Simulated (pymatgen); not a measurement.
# Ca₃FeRhO₆: X-ray powder diffraction

Ca₃FeRhO₆, trigonal, space group R3̄c (No. 167), with a = 9.188 Å and c = 10.775 Å. This is a computed pattern, not a measured one: kinematic X-ray intensities for Co Kα radiation (1.7903 Å) from 10° to 70°, with B factors of 1.4 to 2.1 Å² and neutral spherical atoms. Lines under 0.5 % of the strongest are left out.

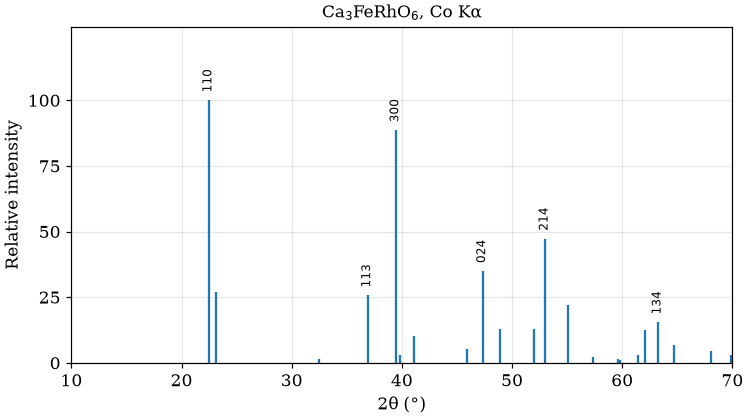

The strongest line is (110) at 2θ = 22.47°, which by Bragg's law belongs to a spacing of 4.594 Å. The next strongest, (300) at 39.45°, reaches 89 % of it.

The run (pymatgen, X-ray powder pattern, Ca3FeRhO6) took 1.6 s on 1 thread of Arm Neoverse V1, shared host.
